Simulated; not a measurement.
**Run report: YbCuSb, single-point calculation (part 1 of 3)**

- system: YbCuSb (6 atoms in the cell)
- method: DFT r2SCAN, scalar-relativistic, plane waves, PAW, spin-polarised

The structure derives from a Materials Project entry. It belongs to a series of runs on one base structure; here: started with a moment on Ce or Yb. Figures and captions count atoms from 1; the log counts them from 0 in places.

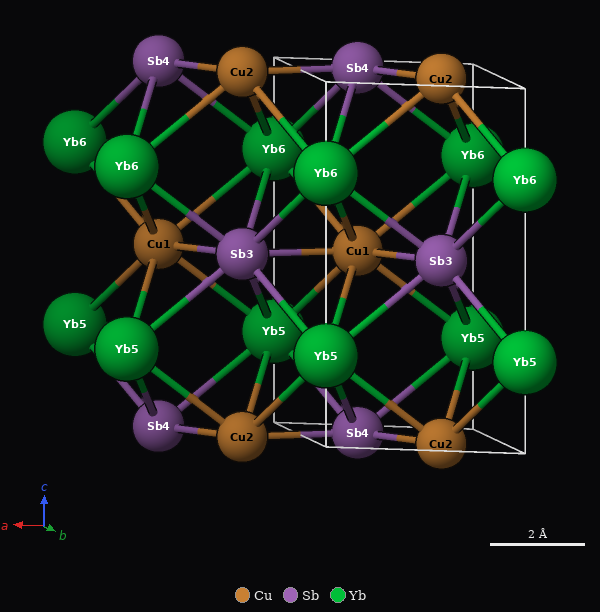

Fig. 1: The structure (ball-and-stick view of the cell of the calculation, repeated 2 × 1 × 1, seen at an oblique angle; atoms are numbered from 1 in the order of the input). An atom can appear more than once, as a periodic image. Near neighbours in the periodic cell (some may lie outside the picture): Cu has 3 Sb at 2.56 Å and 6 Yb at 3.22 to 3.23 Å; Sb has 3 Cu at 2.56 Å and 6 Yb at 3.23 Å; Yb has 6 Cu at 3.22 to 3.23 Å and 6 Sb at 3.23 Å.

**Key numbers**

| quantity | value |
| --- | --- |
| outcome | converged |
| space group (tolerance 0.01 Å) | P6₃mc (186) |
| electrons treated | 116 |
| free energy | −53877.0630 eV |
| Fermi energy | 13.704 eV |
| gap on the k-point mesh | none (metallic) |
| net moment of the cell | 0.00 μB |
| integrated absolute moment | 0.00 μB |
| pressure | −0.03 GPa |
| largest force (length of the vector) | 0.001 eV/Å |
| hardware | 8 threads of Arm Neoverse V1, 24 GiB of memory available, shared host |
| wall time | 37 s (CPU time 4.7 min) |
| peak memory | 1.2 GiB |

**Remarks**

The electronic state found may not be the lowest one. The program warns: some starting moments were not kept; the state was not tested for a lower one.

**Input**
```yaml
crystal:
  lattice:
    - [4.4258266939, -2.8e-09, 0.0]
    - [-2.2129133445, 3.8328783511, 0.0]
    - [0.0, 0.0, 7.884868323]
  atoms:
    - { symbol: Cu, position: [0.6666666667, 0.3333333333, 0.4989506706] }
    - { symbol: Cu, position: [0.3333333333, 0.6666666667, 0.9989506706] }
    - { symbol: Sb, position: [0.3333333333, 0.6666666667, 0.5001548996] }
    - { symbol: Sb, position: [0.6666666667, 0.3333333333, 0.0001548996] }
    - { symbol: Yb, position: [0.0, 0.0, 0.2498944298], spin: 1.0 }
    - { symbol: Yb, position: [0.0, 0.0, 0.7498944298], spin: 1.0 }
basis:
  ecutwfc: 500
kpoints:
  mp_grid: { grid: [6, 6, 2] }
hamiltonian:
  xc: r2scan
scf:
  occupations: { method: gaussian, width: 0.1 }
  lower_state_search: "off"
output:
  forces: true
  stress: true
  eigenvalues: true
  populations: true
  hubbard: { sites: [{ species: Yb, l: f }] }
magnetization:
  spin_polarized: true
```

Launch command:
```bash
dft run input.yaml --threads 8 --pin off --max-ram 14336MiB --backend cpu --events-out ev --progress --plain --runs-dir out
```

**The program's output**
```
Yb: projections on atomic orbitals take those of the free atom [Kr 4d10] 4f14 5s2 5p6 5d0 6s2, of charge +0.00 (hamiltonian.pseudopotentials.projection_atoms); the dataset's partial waves leave at most 1.5e-4 of an orbital's norm unspanned inside its sphere
Engine: dft, aarch64-unknown-linux-gnu
Pseudopotentials: kind: paw
Pseudopotential: Cu, paw, valence charge 19, recommended cutoff 500 eV (meta_gga), Cu.paw
Pseudopotential: Sb, paw, valence charge 15, recommended cutoff 500 eV (meta_gga), Sb.paw
Pseudopotential: Yb, paw, valence charge 24, recommended cutoff 500 eV (meta_gga), Yb.paw
Functional definition: r2SCAN
  parameter k0 = 0.174
  parameter k1 = 0.065
  parameter a1 = 4.9479
  exchange = r2scan_x(k0 = k0, k1 = k1, a1 = a1)
  correlation = r2scan_c
Crystal: 6 atoms, lattice volume = 133.756 Å³
Basis set: ecut = 500 eV, 3341 PW (Γ), exchange–correlation on 144×144×240 points (64 copies of the dense FFT grid, shifted against one another)
Bands: 71, of which v1, the nominal top of the filled ones, is band 58 counted from 1 (57 counted from 0)
Symmetry: 12 space group operations
Space group: P63mc (ITA 186), of the structure as read, at distance tolerance 5.1e-5 Å
Magnetic group: BNS 186.203 (UNI 1433), of the structure as read, at distance tolerance 5.1e-5 Å
k-points: 14 of 72
Non-local potential: Cu, projectors of the file, l = 0: 3, l = 1: 2, l = 2: 3, l = 3: 1
Non-local potential: Sb, projectors of the file, l = 0: 2, l = 1: 2, l = 2: 2, l = 3: 2
Non-local potential: Yb, projectors of the file, l = 0: 3, l = 1: 2, l = 2: 2, l = 3: 3
PAW form: soft (Blöchl's): semilocal exchange-correlation on the pseudo side does not see the compensation charge
PAW frozen core: Cu, regenerated for the run's functional (the file was generated under x = pbe(κ = 0.804, μ = 0.2195149727645171), c = pbe(β = 0.06672455060314922))
PAW frozen core: Sb, regenerated for the run's functional (the file was generated under x = pbe(κ = 0.804, μ = 0.2195149727645171), c = pbe(β = 0.06672455060314922))
PAW frozen core: Yb, regenerated for the run's functional (the file was generated under x = pbe(κ = 0.804, μ = 0.2195149727645171), c = pbe(β = 0.06672455060314922))
PAW one-centre angular grid: Cu, 590 points (default); XC on 160 Gauss nodes
PAW one-centre angular grid: Sb, 590 points (default); XC on 160 Gauss nodes
PAW one-centre angular grid: Yb, 2702 points (default); XC on 160 Gauss nodes
Initial density: superposition of atomic densities (chi_scale 0.1, normalization cell)
Starting moments: Σ|m| = 2 μB on 2 of 6 sites
Initial wavefunctions: pseudopotential atomic-orbital guess
Functional: x = r2scan, c = r2scan; τ floored in thin density (d = 2e-4 eV/Å³)
```
